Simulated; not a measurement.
# Si2Mo: rattled cells

The task, for Si2Mo: see what random moves of the atoms cost.

Program: the unnamed code. Level of theory: DFT PBE, scalar-relativistic, plane waves, PAW. These are calculated values, not measurements.

2 further runs of the same task are left out: 2 set aside as unsound or not needed.

## (1) Starting point

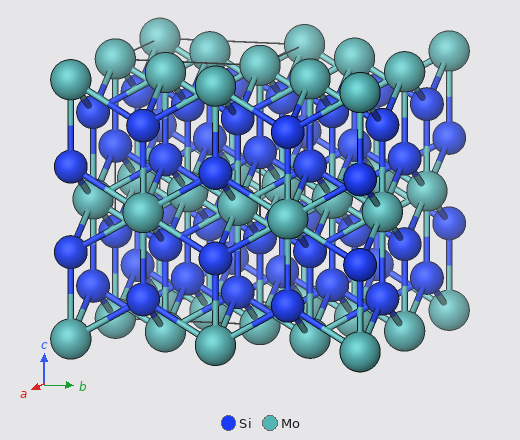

Start, viewed slightly off an axis; silicon blue, molybdenum teal. 2×2×1 cells are drawn. Atoms on the faces are drawn again on the opposite ones.

As a file:

```cif
data_structure
_symmetry_space_group_name_H-M 'I4/mmm'
_symmetry_Int_Tables_number 139
_cell_length_a 3.2168
_cell_length_b 3.2168
_cell_length_c 7.8730
_cell_angle_alpha 90.000
_cell_angle_beta 90.000
_cell_angle_gamma 90.000
_cell_volume 81.47
loop_
_atom_site_label
_atom_site_type_symbol
_atom_site_symmetry_multiplicity
_atom_site_Wyckoff_symbol
_atom_site_fract_x
_atom_site_fract_y
_atom_site_fract_z
_atom_site_occupancy
Si1 Si 4 e 0.50000 0.50000 0.83510 1
Mo1 Mo 2 a 0.00000 0.00000 0.00000 1
```

It is built from the cell relaxed beforehand with the same method (13.58 Å³/atom).

## (2) The undisturbed cell

Input file input.yaml:

```yaml
crystal:
  lattice:
    - [3.2168473941, -3.2168473941, 0.0]
    - [-3.2168473941, -3.2168473941, 0.0]
    - [0.0, 0.0, -7.8730199178]
  atoms:
    - { symbol: Si, position: [0.0, 0.5, 0.1649008654] }
    - { symbol: Si, position: [0.5, 0.5, 0.6649008654] }
    - { symbol: Si, position: [0.5, 1.0, 0.1649008654] }
    - { symbol: Si, position: [0.0, 1.0, 0.6649008654] }
    - { symbol: Si, position: [0.0, 0.5, 0.8350991346] }
    - { symbol: Si, position: [0.5, 0.5, 0.3350991346] }
    - { symbol: Si, position: [0.5, 1.0, 0.8350991346] }
    - { symbol: Si, position: [0.0, 1.0, 0.3350991346] }
    - { symbol: Mo, position: [0.0, 0.0, 0.0] }
    - { symbol: Mo, position: [0.5, 0.0, 0.5] }
    - { symbol: Mo, position: [0.5, 0.5, 0.0] }
    - { symbol: Mo, position: [0.0, 0.5, 0.5] }
basis:
  ecutwfc: 420
kpoints:
  mp_grid: { grid: [10, 10, 6] }
hamiltonian:
  xc: pbe
scf:
  occupations: { method: gaussian, width: 0.15 }
output:
  forces: true
  stress: true
  eigenvalues: true
```

The run is started by

```console
dft run input.yaml --threads 2 --pin off --max-ram 5120MiB --backend cpu --events-out ev --progress --plain --runs-dir out
```

The log of the run:

```text
Warning: RAYON_NUM_THREADS=2 ignored (pool sized by the plan → 2); use --threads N
Engine: dft, aarch64-unknown-linux-gnu
Pseudopotentials: kind: paw
Pseudopotential: Si, paw, valence charge 4, recommended cutoff 420 eV (normal), Si.paw
Pseudopotential: Mo, paw, valence charge 14, recommended cutoff 420 eV (normal), Mo.paw
Functional definition: PBE
  parameter kappa = 0.804
  parameter beta = 0.06672455060314922
  exchange = pbe_x(kappa = kappa, mu = beta*pi^2/3)
  correlation = pbe_c(beta = beta)
Crystal: 12 atoms, lattice volume = 162.942 Å³
Basis set: ecut = 420 eV, 3179 PW (Γ), exchange–correlation on 64×64×108 points (8 copies of the dense FFT grid, shifted against one another)
Bands: 56, of which v1, the nominal top of the filled ones, is band 44 counted from 1 (43 counted from 0)
Symmetry: 64 space group operations
Space group: I4/mmm (ITA 139), of the structure as read, at distance tolerance 5.5e-5 Å
k-points: 84 of 600
Non-local potential: Si, projectors of the file, l = 0: 2, l = 1: 2, l = 2: 2
Non-local potential: Mo, projectors of the file, l = 0: 3, l = 1: 2, l = 2: 2, l = 3: 1
PAW form: soft (Blöchl's): semilocal exchange-correlation on the pseudo side does not see the compensation charge
PAW one-centre angular grid: Si, 110 points (default); XC on 64 Gauss nodes
PAW one-centre angular grid: Mo, 590 points (default); XC on 64 Gauss nodes
Initial density: superposition of atomic densities (neutral atoms: chi_scale 0, normalization atom), corrected by the library's trained network
Initial wavefunctions: pseudopotential atomic-orbital guess
Functional: x = pbe(κ = 0.804, μ = 0.2195149727645171), c = pbe(β = 0.06672455060314922)
SCF iter   1: F=—  HF=-24916.508049 eV  |F-HF|=—  |Δ(HF+E_count)|=         —  Δρ=4.26e-3  dr2=2.50e-2  ethr=1.77e-3  ⟨swp⟩=7.2  Hψ=19342  notcnv=0
preconditioner: auto → Kerker (q_TF=auto, 2.462 Å⁻¹)  [metal: Δε(μ)=0.010 eV  Ē_g=7.107 eV  σ=0.150 eV  W_gap=0.04  n_scr=38 (ndim 8)  ℏωp=21.8 eV  f_vac=0.000  D(μ)=1.21/eV (n_scr^D=2)]
SCF iter   2: F=—  HF=-24916.506355 eV  |F-HF|=—  |Δ(HF+E_count)|=   1.69e-3  Δρ=2.33e-3  dr2=9.50e-3  ethr=2.84e-5  ⟨swp⟩=1.7  Hψ=5699  notcnv=0
SCF iter   3: F=—  HF=-24916.504910 eV  |F-HF|=—  |Δ(HF+E_count)|=   1.45e-3  Δρ=3.57e-4  dr2=2.52e-4  ethr=1.08e-5  ⟨swp⟩=2.0  Hψ=6289  notcnv=0
SCF iter   4: F=—  HF=-24916.504864 eV  |F-HF|=—  |Δ(HF+E_count)|=   4.60e-5  Δρ=1.05e-4  dr2=2.21e-5  ethr=2.86e-7  ⟨swp⟩=2.1  Hψ=6688  notcnv=0
SCF iter   5: F=—  HF=-24916.504852 eV  |F-HF|=—  |Δ(HF+E_count)|=   1.20e-5  Δρ=2.85e-5  dr2=1.76e-6  ethr=2.51e-8  ⟨swp⟩=2.1  Hψ=6305  notcnv=0
SCF iter   6: F=-24916.504851 eV  HF=-24916.504851 eV  |F-HF|=5.60e-8  |Δ(HF+E_count)|=   4.11e-7  Δρ=5.43e-6  dr2=7.92e-8  ethr=1.14e-10  ⟨swp⟩=9.2  Hψ=23103  notcnv=0
SCF 1 converged in 6 iterations: F = -24916.504851 eV  dr2 = 7.92e-8
SCF converged after 6 iterations
Free energy (F): -24916.504851 eV
Harris-Foulkes:  -24916.504851 eV  (|F-HF|=5.60e-8)
Internal energy: -24916.492107 eV  (E = F + TS)
E sigma→0 (E₀):  -24916.498479 eV
Entropy (-TS):   -0.012745 eV (-1.062 meV/atom)
Fermi energy:    15.765656 eV
--- Per-component energies (eV) ---
  E_band       = -204.463822
  E_kinetic    = 2120.869381
  E_local      = -4632.215556  (includes V_loc(G=0)·N_el)
  E_nonlocal   = 770.088890
  E_hartree    = 1722.730575
  E_xc         = -1192.318852
  E_vxc        = -1313.201925  (∫ρ·V_xc dr)
  E_paw        = -16906.847909  (= ΣΔE_a)
  E_vpaw       = -595.482077  (= ΣTr[D̂ρ^β])
  E_aug_tail   = 0.000161  (compensation charges beyond the density's cutoff)
  E_ewald      = -6798.798798
  E_smearing   = -0.012745  (= −TS)
  E_closure    = -0.000000  (closes the sum)
  Σ components = -24916.504851   (vs F -24916.504851, Δ=0.00e0)
--- Forces (eV/Å), atoms counted from 1 ---
  atom   1  Si     0.00000000    -0.00000000     0.00590398
  atom   2  Si     0.00000000     0.00000000     0.00590398
  atom   3  Si     0.00000000    -0.00000000     0.00590398
  atom   4  Si     0.00000000     0.00000000     0.00590398
  atom   5  Si     0.00000000     0.00000000    -0.00590398
  atom   6  Si     0.00000000    -0.00000000    -0.00590398
  atom   7  Si     0.00000000    -0.00000000    -0.00590398
  atom   8  Si     0.00000000     0.00000000    -0.00590398
  atom   9  Mo     0.00000000    -0.00000000    -0.00000000
  atom  10  Mo     0.00000000     0.00000000     0.00000000
  atom  11  Mo     0.00000000     0.00000000    -0.00000000
  atom  12  Mo    -0.00000000     0.00000000    -0.00000000
  max |Σ_I F_I| component: 2.60e-18 eV/Å
--- Stress (GPa, compression-positive) ---
        0.017445      -0.000000       0.000000
       -0.000000       0.017445       0.000000
       -0.000000       0.000000      -0.007263
  P = ⅓ Tr σ = 0.0092 GPa (0.092 kbar)
--- Band table (eV; the first three rows and the last of 84) ---
  k-point 0: bands = ["-44.9887", "-44.9882", "-44.9551", "-44.9551", "-19.2650", "-19.2650", "-19.2617", "-19.2617", "-19.1537", "-19.1311", "-19.0862", "-19.0862", "-19.0602", "-19.0602", "-19.0587", "-19.0587", "2.4214", "4.2937", "5.7120", "6.6601", "6.6601", "9.1634", "9.1634", "9.4378", "10.1577", "10.1577", "10.5401", "10.5401", "11.3579", "11.3579", "12.2896", "12.3202", "12.7473", "12.7473", "12.7558", "13.1596", "13.1596", "13.5933", "14.5245", "14.5245", "15.1758", "15.1758", "15.2598", "15.2598", "16.1022", "16.2329", "18.0065", "18.0065", "18.4136", "18.4136", "18.8165", "18.8423", "18.8423", "18.9876", "19.0500", "19.0500"]
  k-point 1: bands = ["-44.9887", "-44.9882", "-44.9551", "-44.9551", "-19.2648", "-19.2648", "-19.2619", "-19.2619", "-19.1522", "-19.1326", "-19.0862", "-19.0862", "-19.0601", "-19.0601", "-19.0587", "-19.0587", "2.4947", "4.0085", "6.0708", "6.6817", "6.6817", "9.1168", "9.2121", "9.2121", "10.0592", "10.0592", "10.1668", "10.1668", "11.8675", "11.8675", "12.3168", "12.6228", "12.7196", "12.8897", "12.8897", "13.2201", "13.2201", "13.6401", "14.4113", "14.4113", "14.6144", "14.6144", "15.8988", "15.8988", "16.1107", "16.2239", "17.5333", "17.5333", "18.0065", "18.0065", "18.2729", "18.8681", "18.8681", "19.1225", "19.1422", "19.1422"]
  k-point 2: bands = ["-44.9886", "-44.9883", "-44.9551", "-44.9551", "-19.2642", "-19.2642", "-19.2625", "-19.2625", "-19.1481", "-19.1368", "-19.0862", "-19.0862", "-19.0598", "-19.0598", "-19.0590", "-19.0590", "2.7109", "3.5127", "6.7274", "6.7274", "6.7852", "8.4109", "9.3531", "9.3531", "9.7542", "9.7542", "9.8282", "9.8282", "12.3937", "12.6252", "12.6316", "12.6316", "13.2107", "13.2453", "13.2453", "13.4004", "13.4004", "13.7192", "14.1047", "14.1047", "14.1059", "14.1059", "16.1340", "16.1994", "16.5116", "16.5116", "16.6366", "16.6366", "17.7058", "18.0065", "18.0065", "18.1788", "18.1788", "18.2745", "19.3906", "19.3906"]
  k-point 83: bands = ["-44.9715", "-44.9715", "-44.9715", "-44.9715", "-19.3009", "-19.3009", "-19.3009", "-19.3009", "-19.1123", "-19.1123", "-19.1123", "-19.1123", "-19.0358", "-19.0358", "-19.0358", "-19.0358", "6.2640", "6.2640", "6.2640", "6.2640", "6.2768", "6.2768", "6.2768", "6.2768", "10.8510", "10.8510", "10.8510", "10.8510", "11.2874", "11.2874", "11.2874", "11.2874", "13.1996", "13.1996", "13.1996", "13.1996", "13.2199", "13.2199", "13.2199", "13.2199", "15.2523", "15.2523", "15.2523", "15.2523", "17.9553", "17.9553", "17.9553", "17.9553", "18.8192", "18.8192", "18.8192", "18.8192", "19.7099", "19.7099", "19.7099", "19.7099"]
```

Run time: 23 s. Hardware: 2 threads of Arm Neoverse V1, shared host; peak memory 0.79 GiB.

The cell is repeated 4 times, 12 atoms in all. Reference values: F = -24916.5049 eV; pressure 0.01 GPa; largest force 0.006 eV/Å; gap on the mesh none (metal).

## (3) Changing settings: ecutwfc 800 eV, pseudopotentials.kind paw, pseudopotentials.source jth

input.yaml: that of step 2 with these lines changed.

```diff
@@ -19,3 +19,3 @@
 basis:
-  ecutwfc: 420
+  ecutwfc: "800 eV"
 kpoints:
@@ -24,2 +24,3 @@
   xc: pbe
+  pseudopotentials: { kind: paw, source: jth }
 scf:
@@ -28,3 +29,3 @@
   forces: true
+  eigenvalues: true
   stress: true
-  eigenvalues: true
```

The run is started by

```console
dft run input.yaml --threads 2 --pin off --max-ram 5120MiB --backend cpu --events-out ev --progress --plain --runs-dir out
```

The log of the run:

```text
Warning: basis.ecutwfc = 800 eV is below the records' recommended 1800 eV, and the density's cutoff is lower with it unless basis.ecutrho_ratio is high enough to keep the records' density cutoff: compare with a run at a higher cutoff
Warning: <dir> the checks of this Si dataset prove no rule for summing its radial tables, as where they were carried onto another mesh than they were made on, and Gregory's rule is taken, under which a leading mesh point left out moves its sums only by what lay on the interval it spanned. That does not make them correct, and they differ from Quantum ESPRESSO's on this file; a re-export a fraction of a mesh step off can move them. hamiltonian.pseudopotentials.radial_quadrature: simpson_from_first_knot sums it by `pw.x`'s rule; on a PAW file no value gives `pw.x`'s numbers. What more to know: hamiltonian.pseudopotentials.radial_quadrature, in the input reference
Warning: <dir> the checks of this Mo dataset prove no rule for summing its radial tables, as where they were carried onto another mesh than they were made on, and Gregory's rule is taken, under which a leading mesh point left out moves its sums only by what lay on the interval it spanned. That does not make them correct, and they differ from Quantum ESPRESSO's on this file; a re-export a fraction of a mesh step off can move them. hamiltonian.pseudopotentials.radial_quadrature: simpson_from_first_knot sums it by `pw.x`'s rule; on a PAW file no value gives `pw.x`'s numbers. What more to know: hamiltonian.pseudopotentials.radial_quadrature, in the input reference
Warning: RAYON_NUM_THREADS=2 ignored (pool sized by the plan → 2); use --threads N
[... 2 set-up lines as earlier in the session ...]
Pseudopotential: Si, paw, valence charge 4, recommended cutoff 390 eV (normal), Si.paw
Pseudopotential: Mo, paw, valence charge 14, recommended cutoff 1800 eV (normal), Mo.paw
[... 5 set-up lines as earlier in the session ...]
Crystal: 12 atoms, lattice volume = 162.942 Å³
Basis set: ecut = 800 eV, 8393 PW (Γ), exchange–correlation on 108×108×180 points (8 copies of the dense FFT grid, shifted against one another)
Bands: 56, of which v1, the nominal top of the filled ones, is band 44 counted from 1 (43 counted from 0)
[... 2 set-up lines as earlier in the session ...]
k-points: 84 of 600
Non-local potential: Si, projectors of the file, l = 0: 2, l = 1: 2
Non-local potential: Mo, projectors of the file, l = 0: 2, l = 1: 2, l = 2: 2
[... 1 set-up line as earlier in the session ...]
PAW one-centre angular grid: Si, 110 points (default); XC on 97 of its mesh's 825 points in the sphere
[... 1 set-up line as earlier in the session ...]
Initial density: superposition of atomic densities (chi_scale 0.1, normalization cell, long waves kept (reshape's long-wave potential 0.00 eV rms))
[... 2 set-up lines as earlier in the session ...]
SCF iter   1: F=—  HF=-24901.720912 eV  |F-HF|=—  |Δ(HF+E_count)|=         —  Δρ=9.64e-2  dr2=2.29e1  ethr=3.10e-3  ⟨swp⟩=9.5  Hψ=28109  notcnv=0
preconditioner: auto → Kerker (q_TF=auto, 2.462 Å⁻¹)  [metal: Δε(μ)=0.007 eV  Ē_g=7.560 eV  σ=0.150 eV  W_gap=0.03  n_scr=38 (ndim 8)  ℏωp=21.8 eV  f_vac=0.004  D(μ)=2.57/eV (n_scr^D=16)]
SCF iter   2: F=—  HF=-24897.012061 eV  |F-HF|=—  |Δ(HF+E_count)|=    4.71e0  Δρ=3.32e-2  dr2=1.63e0  ethr=3.10e-3  ⟨swp⟩=3.2  Hψ=10399  notcnv=0  defer=339
SCF iter   3: F=—  HF=-24896.766448 eV  |F-HF|=—  |Δ(HF+E_count)|=   2.46e-1  Δρ=1.47e-2  dr2=2.81e-1  ethr=1.85e-3  ⟨swp⟩=2.4  Hψ=6903  notcnv=0  defer=340
SCF iter   4: F=—  HF=-24896.771040 eV  |F-HF|=—  |Δ(HF+E_count)|=   4.59e-3  Δρ=4.16e-3  dr2=3.10e-2  ethr=3.20e-4  ⟨swp⟩=2.1  Hψ=7119  notcnv=0  defer=335
SCF iter   5: F=—  HF=-24896.763182 eV  |F-HF|=—  |Δ(HF+E_count)|=   7.86e-3  Δρ=4.72e-4  dr2=4.79e-4  ethr=3.53e-5  ⟨swp⟩=2.8  Hψ=7995  notcnv=0  defer=335
SCF iter   6: F=—  HF=-24896.763413 eV  |F-HF|=—  |Δ(HF+E_count)|=   2.30e-4  Δρ=6.66e-5  dr2=7.18e-6  ethr=5.45e-7  ⟨swp⟩=3.6  Hψ=8648  notcnv=0  defer=335
SCF iter   7: F=—  HF=-24896.762698 eV  |F-HF|=—  |Δ(HF+E_count)|=   7.15e-4  Δρ=2.70e-5  dr2=1.47e-6  ethr=8.16e-9  ⟨swp⟩=4.0  Hψ=14144  notcnv=0  defer=338
SCF iter   8: F=-24896.762689 eV  HF=-24896.762690 eV  |F-HF|=8.79e-7  |Δ(HF+E_count)|=   7.52e-6  Δρ=6.36e-6  dr2=3.24e-8  ethr=1.14e-10  ⟨swp⟩=16.7  Hψ=36425  notcnv=0
SCF 1 converged in 8 iterations: F = -24896.762689 eV  dr2 = 3.24e-8
SCF converged after 8 iterations
Free energy (F): -24896.762689 eV
Harris-Foulkes:  -24896.762690 eV  (|F-HF|=8.79e-7)
Internal energy: -24896.749715 eV  (E = F + TS)
E sigma→0 (E₀):  -24896.756202 eV
Entropy (-TS):   -0.012975 eV (-1.081 meV/atom)
Fermi energy:    15.687794 eV
--- Per-component energies (eV) ---
  E_band       = -212.088794
  E_kinetic    = 1414.745292
  E_local      = -5153.193377  (includes V_loc(G=0)·N_el)
  E_nonlocal   = 2001.680001
  E_hartree    = 1805.417611
  E_xc         = -956.172390
  E_vxc        = -940.761020  (∫ρ·V_xc dr)
  E_paw        = -17210.428099  (= ΣΔE_a)
  E_vpaw       = -1145.388997  (= ΣTr[D̂ρ^β])
  E_aug_tail   = 0.000044  (compensation charges beyond the density's cutoff)
  E_ewald      = -6798.798798
  E_smearing   = -0.012975  (= −TS)
  E_closure    = -0.000000  (closes the sum)
  Σ components = -24896.762689   (vs F -24896.762689, Δ=0.00e0)
--- Forces (eV/Å), atoms counted from 1 ---
  atom   1  Si    -0.00000000    -0.00000000     0.00116337
  atom   2  Si     0.00000000    -0.00000000     0.00116337
  atom   3  Si    -0.00000000    -0.00000000     0.00116337
  atom   4  Si     0.00000000    -0.00000000     0.00116337
  atom   5  Si    -0.00000000    -0.00000000    -0.00116337
  atom   6  Si    -0.00000000     0.00000000    -0.00116337
  atom   7  Si     0.00000000    -0.00000000    -0.00116337
  atom   8  Si    -0.00000000     0.00000000    -0.00116337
  atom   9  Mo     0.00000000    -0.00000000    -0.00000000
  atom  10  Mo    -0.00000000    -0.00000000     0.00000000
  atom  11  Mo    -0.00000000    -0.00000000     0.00000000
  atom  12  Mo     0.00000000    -0.00000000     0.00000000
  max |Σ_I F_I| component: 3.79e-19 eV/Å
--- Stress (GPa, compression-positive) ---
        0.118055       0.000000       0.000000
       -0.000000       0.118055       0.000000
        0.000000      -0.000000       0.113501
  P = ⅓ Tr σ = 0.1165 GPa (1.165 kbar)
--- Band table (eV; the first three rows and the last of 84) ---
  k-point 0: bands = ["-45.0818", "-45.0813", "-45.0481", "-45.0481", "-19.3560", "-19.3560", "-19.3526", "-19.3526", "-19.2398", "-19.2172", "-19.1723", "-19.1723", "-19.1513", "-19.1513", "-19.1497", "-19.1497", "2.3252", "4.1982", "5.6181", "6.5740", "6.5740", "9.0799", "9.0799", "9.3553", "10.0640", "10.0640", "10.4417", "10.4417", "11.2750", "11.2750", "12.2182", "12.2238", "12.6716", "12.6716", "12.6805", "13.0755", "13.0755", "13.5247", "14.4418", "14.4418", "15.1011", "15.1011", "15.1636", "15.1636", "16.0323", "16.1596", "17.9316", "17.9316", "18.3447", "18.3447", "18.7398", "18.7679", "18.7679", "18.9759", "18.9927", "18.9927"]
  k-point 1: bands = ["-45.0818", "-45.0813", "-45.0481", "-45.0481", "-19.3557", "-19.3557", "-19.3528", "-19.3528", "-19.2383", "-19.2187", "-19.1723", "-19.1723", "-19.1512", "-19.1512", "-19.1499", "-19.1499", "2.3985", "3.9127", "5.9773", "6.5955", "6.5955", "9.0320", "9.1282", "9.1282", "9.9669", "9.9669", "10.0727", "10.0727", "11.7805", "11.7805", "12.2452", "12.5302", "12.6448", "12.8128", "12.8128", "13.1359", "13.1359", "13.5712", "14.3288", "14.3288", "14.5293", "14.5293", "15.8137", "15.8137", "16.0406", "16.1508", "17.4568", "17.4568", "17.9316", "17.9316", "18.1923", "18.7983", "18.7983", "19.0866", "19.0866", "19.1109"]
  k-point 2: bands = ["-45.0817", "-45.0814", "-45.0481", "-45.0481", "-19.3551", "-19.3551", "-19.3534", "-19.3534", "-19.2342", "-19.2229", "-19.1723", "-19.1723", "-19.1509", "-19.1509", "-19.1501", "-19.1501", "2.6147", "3.4168", "6.6411", "6.6411", "6.6930", "8.3229", "9.2681", "9.2681", "9.6618", "9.6618", "9.7387", "9.7387", "12.3216", "12.5433", "12.5433", "12.5512", "13.1260", "13.1660", "13.1660", "13.3159", "13.3159", "13.6488", "14.0195", "14.0195", "14.0238", "14.0238", "16.0634", "16.1270", "16.4310", "16.4310", "16.5537", "16.5537", "17.6174", "17.9316", "17.9316", "18.1034", "18.1034", "18.1757", "19.3402", "19.3402"]
  k-point 83: bands = ["-45.0646", "-45.0646", "-45.0646", "-45.0646", "-19.3918", "-19.3918", "-19.3918", "-19.3918", "-19.1985", "-19.1985", "-19.1985", "-19.1985", "-19.1269", "-19.1269", "-19.1269", "-19.1269", "6.1738", "6.1738", "6.1738", "6.1738", "6.1801", "6.1801", "6.1801", "6.1801", "10.7702", "10.7702", "10.7702", "10.7702", "11.1917", "11.1917", "11.1917", "11.1917", "13.1211", "13.1211", "13.1211", "13.1211", "13.1441", "13.1441", "13.1441", "13.1441", "15.1868", "15.1868", "15.1868", "15.1868", "17.8795", "17.8795", "17.8795", "17.8795", "18.7465", "18.7465", "18.7465", "18.7465", "19.6345", "19.6345", "19.6345", "19.6345"]
```

Wall time 70 s (2 threads of Arm Neoverse V1, shared host); peak memory 1.6 GiB.

| run | ending | energy change | pressure (GPa) | gap (eV) | force (eV/Å) | cycles | time |
| --- | --- | --- | --- | --- | --- | --- | --- |
| step 2 | converged | - | 0.0 | 0.00 | 0.01 | 6 | 23 s |
| variant | converged | not comparable | 0.1 | 0.00 | 0.00 | 8 | 70 s |

After a change of potentials the difference of the totals has no physical meaning; pressure, gap, moments and forces, where computed, barely move. The cutoff is under what these potentials recommend, as the log warns, so basis error is mixed in. Cost: 8 SCF cycles against 6, 70 s against 23 s.

## (4) Setting up rattled cells

All atoms are moved at random with no net shift, in some cells together with a random strain.

(Continued in part 2 of 2.)
